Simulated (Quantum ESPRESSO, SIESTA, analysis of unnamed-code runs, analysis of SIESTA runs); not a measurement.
# Levels of V_Na in NaI (Fm-3m), rung by rung (SIESTA), part 3 of 5

We place the charge-transition levels of V_Na in NaI (Fm-3m) with atom-centred orbitals, then repeat the energies at other levels of method to see what holds. Model: a cell of 54 host atoms with 1 Na taken out.

SIESTA 5.4.2; SIESTA numerical-orbital DFT, PBEsol, DZP basis, PseudoDojo 0.4.1 potentials converted to PSML; charged supercells in a uniform background, point-charge correction with alignment at far sites.

So far. Step 2 (Band edges): The gap at this level is 3.69 eV. Step 3 (Relaxing each charge state): Against the host's sites the lattice moves most at charge −1 (0.08 Å); the smallest move among the states is 0.03 Å.

## 4. Corrections and levels

A charged cell interacts with its images and the background. The point-charge term, screened by the static dielectric constant, takes that out, and the potential far from the defect is aligned with the host's. Chemical potentials: I (solid I2 (Cmce)) and Na (bcc), run alike.

By state, in eV; the first energy still holds the atoms taken out or put in:

```tsv
charge	moment (μB)	energy over the host, electrons at the valence top	point-charge term	potential shift at far sites	its spread	correction
−1	0	1245.22	0.240	0.005	0.033	0.235
0	1	1245.12	0.000	-	-	0.000
+1	0	1245.12	0.240	-0.136	0.032	0.105
```

Potentials at atomic sites for charge −1, some of the atoms; distances and the model charge refer to the site on which the defect was built:

```tsv
atom	distance from that site (Å)	potential less the host's (eV)	point-charge model (eV)
I32	3.274	0.296	0.162
I34	3.298	0.315	0.158
Na33	4.481	-0.018	0.020
Na47	4.499	-0.011	0.018
I16	5.595	-0.089	-0.044
I30	5.600	-0.090	-0.044
Na1	6.416	0.013	-0.080
I14	7.188	-0.044	-0.076
I10	7.191	-0.044	-0.076
Na31	7.884	-0.119	-0.081
Na43	7.884	-0.117	-0.081
```

Over the charge states the far sites scatter by a standard deviation of up to 0.03 eV about the model once its mean shift is taken off, which is the uncertainty of the alignment.

Limit set by the element alone; other compounds of these elements are not counted. Chemical potentials from the elements' reference states: I 0.00 eV, Na -2.69 eV. Formation energies (I-rich), with the Fermi level at the valence top and at the conduction bottom (gap 3.69 eV):

```tsv
charge	at valence top (eV)	at conduction bottom (eV)	correction included (eV)
+1	1.16	4.86	0.10
0	1.07	1.07	0.00
−1	1.40	-2.30	0.24
```

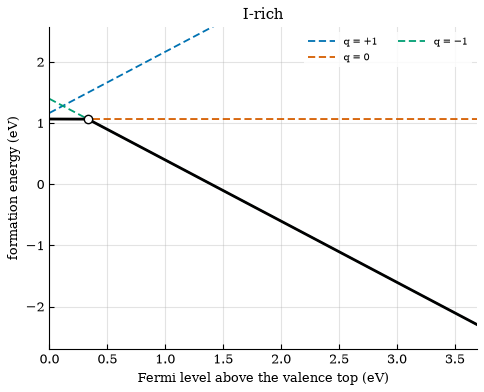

Formation energy against Fermi level; the thick line follows the lowest charge state and circles mark the transition levels.

Limit set by the element alone; other compounds of these elements are not counted. Chemical potentials from the elements' reference states: Na 0.00 eV, I -2.69 eV. Formation energy by charge state (Na-rich; gap 3.69 eV):

```tsv
charge	at valence top (eV)	at conduction bottom (eV)	correction included (eV)
+1	3.85	7.54	0.10
0	3.75	3.75	0.00
−1	4.08	0.39	0.24
```

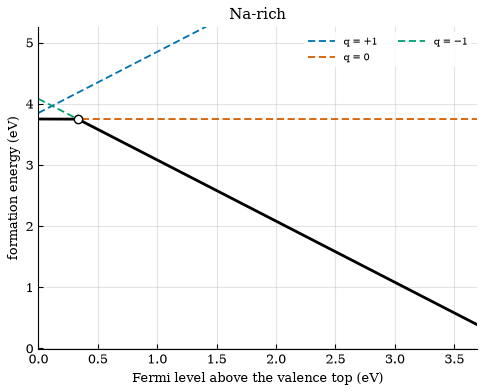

Formation energy against Fermi level; the thick line follows the lowest charge state and circles mark the transition levels.

So at this level: (+1/0) at -0.10 eV (0.01 without the correction) and (0/−1) at 0.33 eV (0.10 without the correction), in a gap of 3.69 eV. (+1/0) lies outside the gap, so the charge beyond is not the lowest at any Fermi level in the gap, within the error of the correction. Before or after the correction (0/−1) lies near a band edge or past it: the carrier may then sit in a band, where the correction doesn't apply, so this need not be the level of a bound state.

## 5. SIESTA, PBEsol, DZP, mesh 300 Ry, energy shift 0.02 Ry, with orbitals at the vacancy, k = ¼

The orbitals' energy shift goes from 0.005 to 0.02 Ry on the same structures. A larger shift confines the orbitals more: the run is cheaper, and the tails that carry anions and vacancy electrons are cut.

defect.fdf

```
SystemName                      Na26I27
SystemLabel                     defect
NumberOfSpecies                 3
NumberOfAtoms                   54
%block ChemicalSpeciesLabel
  1   11 Na
  2   53 I
  3  -11 Na_ghost
%endblock ChemicalSpeciesLabel
LatticeConstant                 1.0 Ang
%block LatticeVectors
     0.000000000     9.655971000     9.655971000
     9.655971000     0.000000000     9.655971000
     9.655971000     9.655971000     0.000000000
%endblock LatticeVectors
AtomicCoordinatesFormat         Fractional
%block AtomicCoordinatesAndAtomicSpecies
    -0.001025738    -0.001176215     0.001220437  1
     0.166928215     0.166397766     0.168124366  2
     0.000037386     0.000014395     0.333232360  1
[... 25 atom lines left out ...]
     0.335081319     0.334680738     0.665096498  1
[... 3 atom lines left out ...]
     0.338523542     0.666449340     0.333499396  1
[... 1 atom line left out ...]
     0.338112708     0.666487348     0.662079194  1
[... 9 atom lines left out ...]
     0.666950481     0.338094895     0.333249913  1
[... 1 atom line left out ...]
     0.666741905     0.337176085     0.662801027  1
[... 3 atom lines left out ...]
     0.834049833     0.833909920     0.500725510  2
[... 2 atom lines left out ...]
     0.666666667     0.666666667     0.333333333  3
%endblock AtomicCoordinatesAndAtomicSpecies
%block kgrid.MonkhorstPack
    1   0   0  0.25
    0   1   0  0.25
    0   0   1  0.25
%endblock kgrid.MonkhorstPack
XC.Functional                   GGA
XC.Authors                      PBEsol
PAO.BasisSize                   DZP
PAO.EnergyShift                 0.02 Ry
Mesh.Cutoff                     300 Ry
NetCharge                       -1.0
OccupationFunction              FD
ElectronicTemperature           0.01 eV
MaxSCFIterations                150
SCF.MustConverge                true
SCF.Mixer.Method                Pulay
SCF.Mixer.Weight                0.2
SCF.Mixer.History               10
SCF.DM.Tolerance                1.0e-4
SCF.H.Tolerance                 1.0e-3 eV
WriteForces                     true
Charge.Mulliken                 end
SaveRho                         true
SaveElectrostaticPotential      true
Charge.Hirshfeld                end
Charge.Voronoi                  end
```

Run with:

```sh
$ OMP_NUM_THREADS=1 siesta defect.fdf > defect.out
```

The program printed:

```text
Version         : 5.4.2

                           ***********************
                           *  WELCOME TO SIESTA  *
                           ***********************

[...]
reinit: Reading from file defect.fdf

reinit: -----------------------------------------------------------------------
reinit: System Name: Na26I27
reinit: -----------------------------------------------------------------------
reinit: System Label: defect
reinit: -----------------------------------------------------------------------

initatom: Reading input for the pseudopotentials and atomic orbitals ----------
Species number:   1 Atomic number:   11 Label: Na
Species number:   2 Atomic number:   53 Label: I
Species number:   3 Atomic number:  -11 Label: Na_ghost (floating PAOs)

[... pseudopotential checks and orbital generation ...]

prinput: Basis input

PAO.BasisType split

%block ChemicalSpeciesLabel
    1   11 Na                      # Species index, atomic number, species label
    2   53 I                       # Species index, atomic number, species label
    3  -11 Na_ghost                # Species index, atomic number, species label
%endblock ChemicalSpeciesLabel

%block PAO.Basis                 # Define Basis set
# WARNING: This information might be incomplete!
Na                    4                    # Species label, number of l-shells
 n=2   0   1                         # n, l, Nzeta
   2.422
   1.000
 n=3   0   2                         # n, l, Nzeta
   7.953      6.179
   1.000      1.000
 n=2   1   1                         # n, l, Nzeta
   2.749
[...]
I                     2                    # Species label, number of l-shells
[...]
4.413      3.267
[...]
(Free)E + p*V (eV/cell)   -41841.2933
Target enthalpy (eV/cell)   -41816.5408
[...]
siesta: Final energy (eV):
siesta:  Band Struct. =   -9094.833299
siesta:       Kinetic =   22125.057838
siesta:       Hartree =   15431.449648
siesta:         Exch. =   -7132.721449
siesta:         Corr. =    -600.233626
siesta:   Exch.-corr. =   -7732.955074
siesta:  Ion-electron =  -53438.601572
siesta:       Ion-ion =  -18201.491660
siesta:         Total =  -41816.540820
siesta:         Fermi =      -4.017686
[...]
siesta: Atomic forces (eV/Ang):
siesta:      1   -0.000653   -0.007461    0.048120
siesta:      2   -0.005379   -0.001993    0.000261
siesta:      3    0.002076    0.001493    0.001266
[...]
siesta:     53   -0.000945    0.001556    0.000857
siesta:     54   -0.001136    0.001071   -0.000448
siesta: ----------------------------------------
siesta:    Tot   -0.085438    0.146655   -0.005895
[...]
siesta: Stress tensor (static) (eV/Ang**3):
siesta:     0.013739    0.000513    0.000526
siesta:     0.000513    0.013755    0.000518
siesta:     0.000526    0.000518    0.013746
[...]
siesta: Cell volume =       1800.602521 Ang**3
[...]
siesta: Pressure (static):
siesta:                Solid            Molecule  Units
siesta:          -0.00014972         -0.00015145  Ry/Bohr**3
siesta:          -0.01374675         -0.01390525  eV/Ang**3
siesta:         -22.02472216        -22.27866020  kBar
[...]
mulliken: Qtot =      424.000

Mulliken Atomic Populations:
Atom #   charge [q] valence [e]  Species
     1    -0.609811    9.609811  Na
     2     0.554504    6.445496  I
     3    -0.589001    9.589001  Na
     4     0.554595    6.445405  I
     5    -0.588905    9.588905  Na
     6     0.554651    6.445349  I
[...]
49    -0.562195    9.562195  Na
[...]
51     0.550265    6.449735  I
    52    -0.563452    9.563452  Na
    53     0.551101    6.448899  I
    54     8.057531    0.942469  Na_ghost
 Total     8.000000

[...]
Job completed
```

On the kept structures the largest force at this level is 0.11 eV/Å, so they are close to rest here too.

At charge +1 and 0 filled and empty levels, counted over both spins and all k-points, touch or overlap: the last carrier shares a level or a band, or the held moment keeps an electron of one spin above an empty level of the other.

By state, in eV; the first energy still holds the atoms taken out or put in:

```tsv
charge	moment (μB)	energy over the host, electrons at the valence top	point-charge term	potential shift at far sites	its spread	correction
−1	0	1244.06	0.240	-0.012	0.036	0.253
0	1	1243.92	0.000	-	-	0.000
+1	0	1243.93	0.240	-0.142	0.037	0.098
```

Against the first level the gap goes from 3.69 to 3.74 eV, and the level that moves most, (0/−1), from 0.33 to 0.39 eV.

## 6. SIESTA, PBEsol, DZP, mesh 300 Ry, energy shift 0.01 Ry, with orbitals at the vacancy, k = ¼

The orbitals' energy shift goes from 0.005 to 0.01 Ry on the same structures. A larger shift confines the orbitals more: the run is cheaper, and the tails that carry anions and vacancy electrons are cut.

defect.fdf: that of step 5 with these lines changed.

```diff
@@ -43,3 +43,3 @@
 PAO.BasisSize                   DZP
-PAO.EnergyShift                 0.02 Ry
+PAO.EnergyShift                 0.01 Ry
 Mesh.Cutoff                     300 Ry
```

The program printed:

```text
Version         : 5.4.2

                           ***********************
                           *  WELCOME TO SIESTA  *
                           ***********************

[...]
reinit: Reading from file defect.fdf

reinit: -----------------------------------------------------------------------
reinit: System Name: Na26I27
reinit: -----------------------------------------------------------------------
reinit: System Label: defect
reinit: -----------------------------------------------------------------------

initatom: Reading input for the pseudopotentials and atomic orbitals ----------
Species number:   1 Atomic number:   11 Label: Na
Species number:   2 Atomic number:   53 Label: I
Species number:   3 Atomic number:  -11 Label: Na_ghost (floating PAOs)

[... pseudopotential checks and orbital generation ...]

prinput: Basis input

PAO.BasisType split

%block ChemicalSpeciesLabel
    1   11 Na                      # Species index, atomic number, species label
    2   53 I                       # Species index, atomic number, species label
    3  -11 Na_ghost                # Species index, atomic number, species label
%endblock ChemicalSpeciesLabel

%block PAO.Basis                 # Define Basis set
# WARNING: This information might be incomplete!
Na                    4                    # Species label, number of l-shells
 n=2   0   1                         # n, l, Nzeta
   2.609
   1.000
 n=3   0   2                         # n, l, Nzeta
   8.826      6.675
   1.000      1.000
 n=2   1   1                         # n, l, Nzeta
   3.003
[...]
I                     2                    # Species label, number of l-shells
[...]
4.743      3.380
[...]
(Free)E + p*V (eV/cell)   -41853.6506
Target enthalpy (eV/cell)   -41844.7262
[...]
siesta: Final energy (eV):
siesta:  Band Struct. =   -9392.915546
siesta:       Kinetic =   21990.059090
siesta:       Hartree =   15340.256936
siesta:         Exch. =   -7110.416712
siesta:         Corr. =    -599.929270
siesta:   Exch.-corr. =   -7710.345982
siesta:  Ion-electron =  -53447.728896
siesta:       Ion-ion =  -18016.967320
siesta:         Total =  -41844.726171
siesta:         Fermi =      -2.184202
[...]
siesta: Atomic forces (eV/Ang):
siesta:      1    0.000259   -0.005196    0.057407
siesta:      2   -0.001857    0.001017    0.000479
siesta:      3   -0.003330   -0.003744    0.006169
[...]
siesta:     53    0.003981    0.005812   -0.004258
siesta:     54   -0.000183    0.001083   -0.000083
siesta: ----------------------------------------
siesta:    Tot   -0.059434    0.097754   -0.004624
[...]
siesta: Stress tensor (static) (eV/Ang**3):
siesta:     0.004955    0.000431    0.000448
siesta:     0.000431    0.004954    0.000437
siesta:     0.000448    0.000437    0.004960
[...]
siesta: Cell volume =       1800.602521 Ang**3
[...]
siesta: Pressure (static):
siesta:                Solid            Molecule  Units
siesta:          -0.00005398         -0.00005547  Ry/Bohr**3
siesta:          -0.00495638         -0.00509332  eV/Ang**3
siesta:          -7.94099802         -8.16040365  kBar
[...]
mulliken: Qtot =      424.000

Mulliken Atomic Populations:
Atom #   charge [q] valence [e]  Species
     1    -0.380629    9.380629  Na
     2     0.328850    6.671150  I
     3    -0.355114    9.355114  Na
     4     0.328740    6.671260  I
     5    -0.355668    9.355668  Na
     6     0.331013    6.668987  I
[...]
49    -0.338596    9.338596  Na
[...]
51     0.319245    6.680755  I
    52    -0.339519    9.339519  Na
    53     0.320572    6.679428  I
    54     8.361389    0.638611  Na_ghost
 Total     8.000000

[...]
Job completed
```

On the kept structures the largest force at this level is 0.06 eV/Å, so they are close to rest here too.

At charge +1 and 0 filled and empty levels, counted over both spins and all k-points, touch or overlap: the last carrier shares a level or a band, or the held moment keeps an electron of one spin above an empty level of the other.

By state, in eV; the first energy still holds the atoms taken out or put in:

```tsv
charge	moment (μB)	energy over the host, electrons at the valence top	point-charge term	potential shift at far sites	its spread	correction
−1	0	1244.88	0.240	-0.002	0.035	0.242
0	1	1244.77	0.000	-	-	0.000
+1	0	1244.77	0.240	-0.141	0.033	0.100
```

Against the first level the gap goes from 3.69 to 3.74 eV, and the level that moves most, (0/−1), from 0.33 to 0.36 eV.

## 7. SIESTA, PBEsol, DZP, mesh 300 Ry, energy shift 0.002 Ry, with orbitals at the vacancy, k = ¼

The orbitals' energy shift goes from 0.005 to 0.002 Ry on the same structures. A smaller shift lets the orbitals reach further, at a higher cost; if the levels stay, the first range was enough.

defect.fdf: that of step 6 with these lines changed.

```diff
@@ -43,3 +43,3 @@
 PAO.BasisSize                   DZP
-PAO.EnergyShift                 0.01 Ry
+PAO.EnergyShift                 0.002 Ry
 Mesh.Cutoff                     300 Ry
```

The program printed:

```text
Version         : 5.4.2

                           ***********************
                           *  WELCOME TO SIESTA  *
                           ***********************

[...]
reinit: Reading from file defect.fdf

reinit: -----------------------------------------------------------------------
reinit: System Name: Na26I27
reinit: -----------------------------------------------------------------------
reinit: System Label: defect
reinit: -----------------------------------------------------------------------

initatom: Reading input for the pseudopotentials and atomic orbitals ----------
Species number:   1 Atomic number:   11 Label: Na
Species number:   2 Atomic number:   53 Label: I
Species number:   3 Atomic number:  -11 Label: Na_ghost (floating PAOs)

[... pseudopotential checks and orbital generation ...]

prinput: Basis input

PAO.BasisType split

%block ChemicalSpeciesLabel
    1   11 Na                      # Species index, atomic number, species label
    2   53 I                       # Species index, atomic number, species label
    3  -11 Na_ghost                # Species index, atomic number, species label
%endblock ChemicalSpeciesLabel

%block PAO.Basis                 # Define Basis set
# WARNING: This information might be incomplete!
Na                    4                    # Species label, number of l-shells
 n=2   0   1                         # n, l, Nzeta
   3.027
   1.000
 n=3   0   2                         # n, l, Nzeta
  10.826      7.542
   1.000      1.000
 n=2   1   1                         # n, l, Nzeta
   3.590
[...]
I                     2                    # Species label, number of l-shells
[...]
5.512      3.543
[...]
2    0.003990    0.006914    0.000188
     3   -0.003916   -0.004465    0.006174
[...]
53    0.001464    0.002143   -0.001604
    54    0.000015    0.000099   -0.000004
   Tot   -0.040202    0.062471   -0.002146
   Max    0.034133
   Res    0.010632    sqrt( Sum f_i^2 / 3N )
   Max    0.034133    constrained
[...]
Stress tensor Voigt[x,y,z,yz,xz,xy] (kbar):       -0.85       -0.80       -0.82        0.90        0.91        0.89
(Free)E + p*V (eV/cell)   -41862.6465
Target enthalpy (eV/cell)   -41863.5694
[...]
siesta: Final energy (eV):
siesta:  Band Struct. =   -9731.810177
siesta:       Kinetic =   21929.681527
siesta:       Hartree =   15291.326305
siesta:         Exch. =   -7100.418110
siesta:         Corr. =    -600.016243
siesta:   Exch.-corr. =   -7700.434353
siesta:  Ion-electron =  -53640.780368
siesta:       Ion-ion =  -17743.362506
siesta:         Total =  -41863.569395
siesta:         Fermi =      -3.260576
[...]
siesta: Stress tensor (static) (eV/Ang**3):
siesta:    -0.000528    0.000556    0.000567
siesta:     0.000556   -0.000498    0.000560
siesta:     0.000567    0.000560   -0.000512
[...]
siesta: Cell volume =       1800.602521 Ang**3
[...]
siesta: Pressure (static):
siesta:                Solid            Molecule  Units
siesta:           0.00000558          0.00000428  Ry/Bohr**3
siesta:           0.00051253          0.00039265  eV/Ang**3
siesta:           0.82116086          0.62908991  kBar
[...]
mulliken: Qtot =      424.000

Mulliken Atomic Populations:
Atom #   charge [q] valence [e]  Species
     1     0.278236    8.721764  Na
     2    -0.304840    7.304840  I
     3     0.284116    8.715884  Na
     4    -0.305021    7.305021  I
     5     0.283686    8.716314  Na
     6    -0.304733    7.304733  I
[...]
49     0.275054    8.724946  Na
[...]
51    -0.316915    7.316915  I
    52     0.274902    8.725098  Na
    53    -0.316428    7.316428  I
    54     9.103210   -0.103210  Na_ghost
 Total     8.000000

[...]
Job completed
```

On the kept structures the largest force at this level is 0.04 eV/Å, so they are close to rest here too.

At charge +1 and 0 filled and empty levels, counted over both spins and all k-points, touch or overlap: the last carrier shares a level or a band, or the held moment keeps an electron of one spin above an empty level of the other.

By state, in eV; the first energy still holds the atoms taken out or put in:

```tsv
charge	moment (μB)	energy over the host, electrons at the valence top	point-charge term	potential shift at far sites	its spread	correction
−1	0	1245.40	0.240	0.011	0.033	0.229
0	1	1245.30	0.000	-	-	0.000
+1	0	1245.29	0.240	-0.130	0.032	0.110
```

Against the first level the gap goes from 3.69 to 3.69 eV, and the level that moves most, (0/−1), from 0.33 to 0.33 eV.

[end of part 3 of 5]

[Logs are printed without paths, hosts, clocks, repeated set-up lines and the standing remarks that a program may print on its own settings, such as how far it seeks lower states.]

[Hosts, paths, dates, database ids (printed as entryN), source tags and the programs' standing remarks are cut or masked in the printed files.]

[For some hosts the program warned that the k-mesh of the response run may be too coarse for force constants and the static dielectric constant; such warnings are not shown here.]

[Charge tables in the logs are Mulliken or Hirshfeld populations, whose sizes and signs can differ; where basis functions stand at a vacancy, SIESTA counts their charge against the missing atom's valence.]

[In relaxation paths of CP2K, step 0 can be the structure after the first move, since the trajectory file begins there, and the last row can be the final structure solved once more.]

[This study's Quantum ESPRESSO runs used version 7.5.]
